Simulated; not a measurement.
# Mo2C: further runs on a relaxed guess

This session takes a relaxed cell of Mo2C and sets out to see whether it has a gap, which orbitals make up the states near it and how charge is shared, tighten the relaxation and test it by its phonons.

Program: an electronic-structure code. Level of theory: DFT PBE, scalar-relativistic, plane waves, PAW. These are calculated values, not measurements.

1 further run of the same task is left out (it didn't finish).

**1. The starting structure**

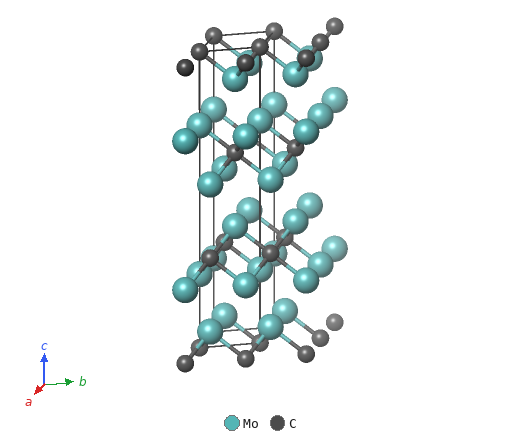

The starting structure, seen slightly off an axis (molybdenum teal, carbon dark grey). 2×2×1 cells are drawn. Atoms on the faces are drawn again on the opposite ones. The cell drawn here is the conventional one.

Coordinates:

```
CELL_PARAMETERS angstrom
1.49539 0.86336 4.83099
-1.49539 0.86336 4.83099
0.00000 -1.72672 4.83099
ATOMIC_POSITIONS crystal
Mo 0.75138 0.75138 0.75138
Mo 0.24862 0.24862 0.24862
C 0.00000 0.00000 0.00000
```

It is the end of an earlier relaxation with the same method, from a database cell with other species swapped in; it needn't be the stable form of this composition. At a tolerance of 0.05 Å it has space group R-3m (No. 166); it has 12.47 Å³/atom, an uncorrected energy of -0.07 eV/atom over the elements.

**2. Static run: bands, density of states and charges**

Contents of input.yaml:

```yaml
crystal:
  lattice:
    - [1.4953853344, 0.8633611254, 4.8309888736]
    - [-1.4953853344, 0.8633611254, 4.8309888736]
    - [0.0, -1.7267222507, 4.8309888736]
  atoms:
    - { symbol: Mo, position: [0.7513808775, 0.7513808775, 0.7513808775] }
    - { symbol: Mo, position: [0.2486191225, 0.2486191225, 0.2486191225] }
    - { symbol: C, position: [0.0, 0.0, 0.0] }
basis:
  ecutwfc: 420
kpoints:
  mp_grid: { grid: [18, 18, 18] }
  band_path:
    path:
      - [[0.0, 0.0, 0.0], [0.5, 0.5, 0.5], [0.81204108, 0.18795892, 0.5]]
      - [[0.5, -0.18795892, 0.18795892], [0.5, 0.0, 0.0], [0.0, 0.0, 0.0], [0.34397946, -0.34397946, 0.0]]
      - [[0.65602054, 0.0, 0.34397946], [0.5, 0.0, 0.5], [0.0, 0.0, 0.0]]
    npoints: 14
hamiltonian:
  xc: pbe
scf:
  occupations: { method: gaussian, width: 0.1 }
  n_extra_bands: 7
output:
  forces: true
  stress: true
  eigenvalues: true
  populations: true
  dos: { projected: true, de: 0.02, nscf_kmesh: { grid: [22, 22, 22] } }
  bader: true
  write_density: true
  write_potential: true
  elf: true
  volumetric_format: npy
```

Started as:

```
> dft run input.yaml --threads 1 --pin off --max-ram 2048MiB --backend cpu --events-out ev --progress --plain --runs-dir out
```

The log of the run:

```text
Warning: RAYON_NUM_THREADS=1 ignored (pool sized by the plan → 1); use --threads N
basis.fft_grid_basis auto: the FFT boxes are laid along the combinations [[1, -1, 0], [0, 1, 0], [0, -1, 1]] of the cell's own vectors, 2.991, 5.130 and 2.991 Å long. The dense box has 20×36×20 points. Along the cell's own vectors, as sized, it would have 36×36×36, 3.24 times as many. Of the 12 symmetry operations that the crystal satisfies within crystal.symmetry.tolerance (time reversal apart; of a slab, those that keep its plane) the dense box along the cell's own vectors carries 12, and the one as laid loses 8 of those. basis.fft_grid_basis: typed keeps the cell's own vectors: state it where this run's energies or levels are differenced outside the engine with another run's, or held beside a run that keeps those vectors. Those combinations have planes normal to reciprocal vector 3, as the cell's own vectors have. Each planar average written beside output.write_density, output.write_potential has a row for each plane of the box: 20. The volumetric files lie along those combinations, not along the cell's own vectors: a cube or XSF file states them, and fields.json those of NumPy files.
scf.n_extra_bands = 7 over 16 filled bands (N_el = 32.0): the run solves 23 bands
Engine: dft, aarch64-unknown-linux-gnu
Pseudopotentials: kind: paw
Pseudopotential: Mo, paw, valence charge 14, recommended cutoff 420 eV (normal), Mo.paw
Pseudopotential: C, paw, valence charge 4, recommended cutoff 420 eV (normal), C.paw
Functional definition: PBE
  parameter kappa = 0.804
  parameter beta = 0.06672455060314922
  exchange = pbe_x(kappa = kappa, mu = beta*pi^2/3)
  correlation = pbe_c(beta = beta)
Crystal: 3 atoms, lattice volume = 37.423 Å³
Basis set: ecut = 420 eV, 707 PW (Γ), FFT grids on a1−a2, a2, −a2+a3, exchange–correlation on 40×72×40 points (8 copies of the dense FFT grid, shifted against one another)
Bands: 23, of which v1, the nominal top of the filled ones, is band 16 counted from 1 (15 counted from 0)
Symmetry: 12 space group operations
Space group: R-3m (ITA 166), of the structure as read, at distance tolerance 3.3e-5 Å
k-points: 580 of 5832
Non-local potential: Mo, projectors of the file, l = 0: 3, l = 1: 2, l = 2: 2, l = 3: 1
Non-local potential: C, projectors of the file, l = 0: 2, l = 1: 2, l = 2: 1
PAW form: soft (Blöchl's): semilocal exchange-correlation on the pseudo side does not see the compensation charge
PAW one-centre angular grid: Mo, 590 points (default); XC on 64 Gauss nodes
PAW one-centre angular grid: C, 110 points (default); XC on 64 Gauss nodes
Initial density: superposition of atomic densities (neutral atoms: chi_scale 0, normalization atom), corrected by the library's trained network
Initial wavefunctions: pseudopotential atomic-orbital guess
Functional: x = pbe(κ = 0.804, μ = 0.2195149727645171), c = pbe(β = 0.06672455060314922)
SCF iter   1: F=—  HF=-10163.208359 eV  |F-HF|=—  |Δ(HF+E_count)|=         —  Δρ=9.05e-3  dr2=1.76e-2  ethr=1.77e-3  ⟨swp⟩=5.1  Hψ=63103  notcnv=0
preconditioner: auto → Kerker (q_TF=auto, 2.658 Å⁻¹)  [metal: Δε(μ)=0.007 eV  Ē_g=7.971 eV  σ=0.100 eV  W_gap=0.04  n_scr=16 (ndim 8)  ℏωp=24.3 eV  f_vac=0.000  D(μ)=1.58/eV (n_scr^D=16)]
SCF iter   2: F=—  HF=-10163.207404 eV  |F-HF|=—  |Δ(HF+E_count)|=   9.55e-4  Δρ=5.08e-3  dr2=5.75e-3  ethr=5.49e-5  ⟨swp⟩=1.0  Hψ=17983  notcnv=0
SCF iter   3: F=—  HF=-10163.207178 eV  |F-HF|=—  |Δ(HF+E_count)|=   2.26e-4  Δρ=4.54e-4  dr2=7.66e-5  ethr=1.80e-5  ⟨swp⟩=2.3  Hψ=15214  notcnv=0
SCF iter   4: F=—  HF=-10163.207167 eV  |F-HF|=—  |Δ(HF+E_count)|=   1.08e-5  Δρ=9.75e-5  dr2=1.62e-6  ethr=2.39e-7  ⟨swp⟩=2.0  Hψ=16080  notcnv=0
iter 5 did not close the SCF: its close was put off for the readings that it lacked (scf_convergence_deferred on its scf_iter line)
SCF iter   5: F=-10163.207167 eV  HF=-10163.207167 eV  |F-HF|=3.72e-8  |Δ(HF+E_count)|=   2.02e-8  Δρ=1.63e-5  dr2=9.90e-8  ethr=5.06e-9  ⟨swp⟩=2.3  Hψ=18789  notcnv=0
SCF iter   6: F=-10163.207167 eV  HF=-10163.207167 eV  |F-HF|=2.63e-9  |Δ(HF+E_count)|=  3.64e-11  Δρ=3.14e-6  dr2=4.96e-9  ethr=3.09e-10  ⟨swp⟩=9.7  Hψ=80759  notcnv=0
SCF 1 converged in 6 iterations: F = -10163.207167 eV  dr2 = 4.96e-9
NSCF: frozen V_eff on 101 k-points
NSCF: frozen V_eff on 1024 k-points
SCF converged after 6 iterations
Free energy (F): -10163.207167 eV
Harris-Foulkes:  -10163.207167 eV  (|F-HF|=2.63e-9)
Internal energy: -10163.199345 eV  (E = F + TS)
E sigma→0 (E₀):  -10163.203256 eV
Entropy (-TS):   -0.007821 eV (-2.607 meV/atom)
Fermi energy:    19.569578 eV
--- Per-component energies (eV) ---
  E_band       = -112.278626
  E_kinetic    = 971.338639
  E_local      = -1725.073108  (includes V_loc(G=0)·N_el)
  E_nonlocal   = 310.931215
  E_hartree    = 571.254768
  E_xc         = -415.894578
  E_vxc        = -518.804118  (∫ρ·V_xc dr)
  E_paw        = -6500.812500  (= ΣΔE_a)
  E_vpaw       = -293.181797  (= ΣTr[D̂ρ^β])
  E_aug_tail   = 0.000061  (compensation charges beyond the density's cutoff)
  E_ewald      = -3374.943842
  E_smearing   = -0.007821  (= −TS)
  E_closure    = 0.000000  (closes the sum)
  Σ components = -10163.207167   (vs F -10163.207167, Δ=0.00e0)
--- Forces (eV/Å), atoms counted from 1 ---
  atom   1  Mo     0.00000000     0.00000000     0.00005567
  atom   2  Mo     0.00000000    -0.00000000    -0.00005567
  atom   3  C     -0.00000000     0.00000000     0.00000000
  max |Σ_I F_I| component: 2.31e-18 eV/Å
--- Stress (GPa, compression-positive) ---
       -0.007003       0.000000       0.000000
       -0.000000      -0.007003       0.000000
        0.000000       0.000000       0.007314
  P = ⅓ Tr σ = -0.0022 GPa (-0.022 kbar)
--- Band table (eV; the first three rows and the last of 580) ---
  k-point 0: bands = ["-41.6774", "-41.5450", "-16.1870", "-15.4545", "-15.4545", "-15.3463", "-15.3463", "-15.2800", "6.7714", "12.6570", "15.0677", "15.0677", "17.0609", "18.0532", "18.0532", "18.2727", "20.0258", "20.0258", "21.5104", "21.5104", "22.1422", "25.0211", "25.0211"]
  k-point 1: bands = ["-41.6740", "-41.5436", "-16.1772", "-15.4740", "-15.4583", "-15.3679", "-15.3517", "-15.2835", "6.8197", "12.7329", "14.9064", "15.0926", "17.1384", "17.9756", "18.1097", "18.3288", "19.7744", "20.0253", "21.5016", "21.5380", "22.3219", "25.0210", "25.0858"]
  k-point 2: bands = ["-41.6641", "-41.5396", "-16.1485", "-15.5295", "-15.4693", "-15.4299", "-15.3675", "-15.2947", "6.9557", "12.9492", "14.5486", "15.1586", "17.2385", "17.7539", "18.2724", "18.4786", "19.2549", "20.0506", "21.4676", "21.5949", "22.7457", "25.0476", "25.2690"]
  k-point 579: bands = ["-41.6146", "-41.6087", "-15.7710", "-15.7206", "-15.4099", "-15.4099", "-15.3917", "-15.3917", "7.1498", "12.3883", "15.3445", "15.3445", "16.7402", "17.7548", "18.3674", "18.3674", "19.8185", "19.8185", "20.1477", "20.1477", "22.6042", "25.8878", "25.9109"]
--- Löwdin populations: 3 sites ---
  site symbol       q [e]
     0     Mo     13.6460
     1     Mo     13.6460
     2      C      4.5631
  spilling = 0.004527 (of n_electrons = 32.000000)
--- Bader charges: 3 sites ---
  site symbol  charge [e]  shift [e]
     0     Mo      0.7022     0.0004
     1     Mo      0.7022     0.0004
     2      C     -1.4044     0.0008
  estimated error of the sums over rays = 5.0e-4 e
```

Wall time 66 s (1 thread of Arm Neoverse V2, shared host); peak memory 0.79 GiB.

Site by site:

```csv
atom,Löwdin electrons,Bader charge (e),Bader volume (Å³)
Mo1,13.65,+0.70,14.3
Mo2,13.65,+0.70,14.3
C3,4.56,-1.40,8.9
```

From bands.tsv, the levels nearest the Fermi level at the path's corners, in eV from the Fermi level:

```
point  band 13  band 14  band 15  band 16  band 17  band 18  band 19  band 20
    Γ    -2.51    -1.52    -1.52    -1.30     0.46     0.46     1.94     1.94
    T    -2.83    -1.81    -1.20    -1.20     0.25     0.25     0.58     0.58
   H2    -2.70    -2.43    -1.40    -0.25     1.54     2.00     2.28     4.17
   H0    -2.70    -2.43    -1.40    -0.25     1.54     2.00     2.28     4.17
    L    -3.71    -2.37    -1.14     0.07     0.93     2.42     2.54     3.47
    Γ    -2.51    -1.52    -1.52    -1.30     0.46     0.46     1.94     1.94
   S0    -2.89    -2.21    -1.46    -0.38     1.65     2.02     2.08     4.35
   S2    -2.89    -2.21    -1.46    -0.38     1.65     2.02     2.08     4.35
    F    -4.47    -1.85     0.22     1.74     1.79     2.13     3.10     3.12
    Γ    -2.51    -1.52    -1.52    -1.30     0.46     0.46     1.94     1.94
```

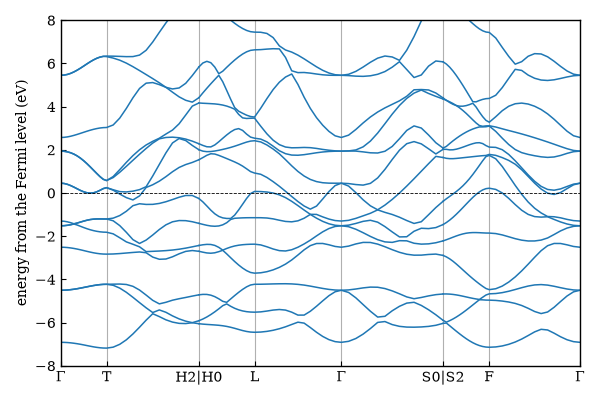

Bands along the path. Deeper bands lie below the window drawn.

States per cell in windows of 1 eV, from dos.tsv and pdos.tsv (zero at the Fermi level):

```
from  to  total  Mo 5s  Mo 4d  C 2p
  -7  -6   1.72   0.16   0.73  0.75
  -6  -5   2.16   0.08   1.06  0.96
  -5  -4   2.17   0.02   1.16  0.96
  -4  -3   1.02   0.04   0.93  0.04
  -3  -2   2.72   0.31   2.13  0.12
  -2  -1   2.05   0.12   1.75  0.11
  -1   0   2.11   0.05   1.89  0.13
   0   1   1.68   0.02   1.53  0.10
   1   2   2.23   0.03   1.94  0.21
   2   3   3.04   0.07   2.62  0.26
   3   4   1.17   0.05   0.77  0.25
   4   5   1.88   0.10   1.03  0.48
```

The solved bands begin to run out at 5.5 eV, so nothing above is shown.

Below -7 eV lie 18 or so more states.

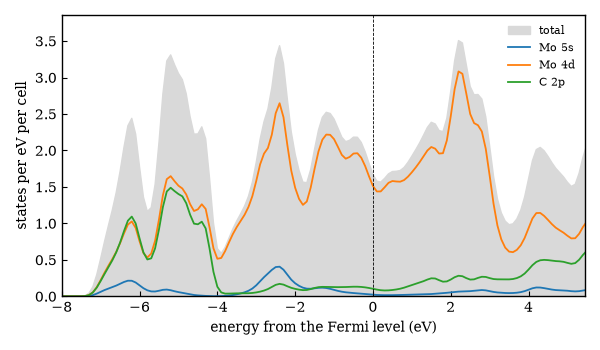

Total and projected density of states, smoothed over about 0.40 eV.

The maps below are laid out on this run's own conventional cell (a, b, c = 2.991, 2.991, 14.493 Å).

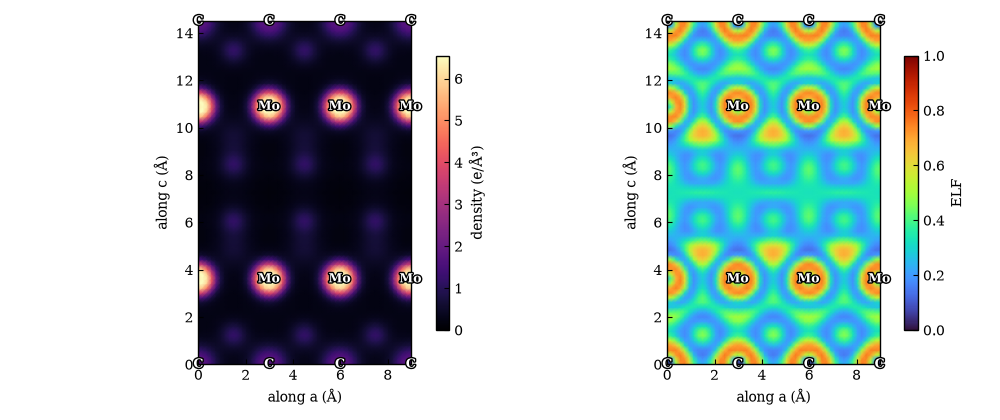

Density (left) and ELF (right) in a lattice plane of the grid's cell (edges 2.99 and 14.49 Å, at 0.000 of the third edge), which holds Mo and C. Only atoms in the plane are labelled. Both are smooth fields of the valence electrons: close to the nuclei they are not physical.

The highest ELF values outside the cores: 0.76 in the shell around C, 0.7 Å from C; 0.50 beside Mo, off the lines to its neighbours, 1.6 Å from Mo; 0.50 between the atoms, 1.6 Å from Mo.

**3. Changed: mp_grid.shift [0.5, 0.5, 0.5], dr2_threshold 0.0001, mixing.algorithm msr1, mixing.beta 0.3, mixing.ndim 4**

Contents of input.yaml:

```yaml
crystal:
  lattice:
    - [1.4953853344, 0.8633611254, 4.8309888736]
    - [-1.4953853344, 0.8633611254, 4.8309888736]
    - [0.0, -1.7267222507, 4.8309888736]
  atoms:
    - { symbol: Mo, position: [0.7513808775, 0.7513808775, 0.7513808775] }
    - { symbol: Mo, position: [0.2486191225, 0.2486191225, 0.2486191225] }
    - { symbol: C, position: [0.0, 0.0, 0.0] }
basis:
  ecutwfc: 420
kpoints:
  mp_grid: { grid: [18, 18, 18], shift: [0.5, 0.5, 0.5] }
hamiltonian:
  xc: pbe
scf:
  occupations: { method: gaussian, width: 0.1 }
  convergence: { dr2_threshold: 0.0001 }
  mixing: { algorithm: msr1, beta: 0.3, ndim: 4 }
output:
  forces: true
  eigenvalues: true
  stress: true
```

Started as:

```
> dft run input.yaml --threads 1 --pin off --max-ram 2048MiB --backend cpu --events-out ev --progress --plain --runs-dir out
```

The log of the run, shortened:

```text
Warning: scf.convergence.dr2_threshold = 1e-4 eV is looser than this run's default, which is 1e-7 eV or tighter. The error in the forces grows as the threshold's square root, so leave the key out unless less accurate forces are enough
Warning: output.stress: scf.convergence.dr2_threshold = 1e-4 eV is looser than the 3e-10 eV advised for a printed stress (1e-10 eV for each atom of the cell: 3). What an SCF threshold leaves in a stress goes as its square root, and in the free energy as the threshold itself, and one [...]
Warning: RAYON_NUM_THREADS=1 ignored (pool sized by the plan → 1); use --threads N
[...]
[... 1 set-up line as earlier in the session ...]
[...]
Entropy (-TS):   -0.007744 eV (-2.581 meV/atom)
Fermi energy:    19.570016 eV
[...]
--- Forces (eV/Å), atoms counted from 1 ---
  atom   1  Mo     0.00000000     0.00000000     0.00047439
  atom   2  Mo     0.00000000    -0.00000000    -0.00047439
  atom   3  C      0.00000000     0.00000000     0.00000000
[...]
--- Stress (GPa, compression-positive) ---
       -0.008217       0.000000       0.000000
        0.000000      -0.008217       0.000000
        0.000000       0.000000       0.008585
  P = ⅓ Tr σ = -0.0026 GPa (-0.026 kbar)
--- Band table (eV; the first three rows and the last of 570) ---
  k-point 0: bands = ["-41.6772", "-41.5453", "-16.1853", "-15.4543", "-15.4543", "-15.3465", "-15.3465", "-15.2818", "6.7740", "12.6554", "15.0694", "15.0694", "17.0587", "18.0565", "18.0565", "18.2673", "20.0178", "20.0178", "21.5057", "21.5057"]
[...]
```

Run time: 15 s. Hardware: 1 thread of Arm Neoverse V2, shared host; peak memory 0.57 GiB.

```csv
run,ending,energy change,pressure (GPa),gap (eV),force (eV/Å),cycles,time
step 2,converged,0,0.0,0.00,0.00,6,66 s
variant,converged,0.0 meV/atom,0.0,0.00,0.00,6,15 s
```

Changing the k-point mesh, convergence setting and mixing hardly moves the energy: 0.0 meV/atom.

[end of part 1 of 3]
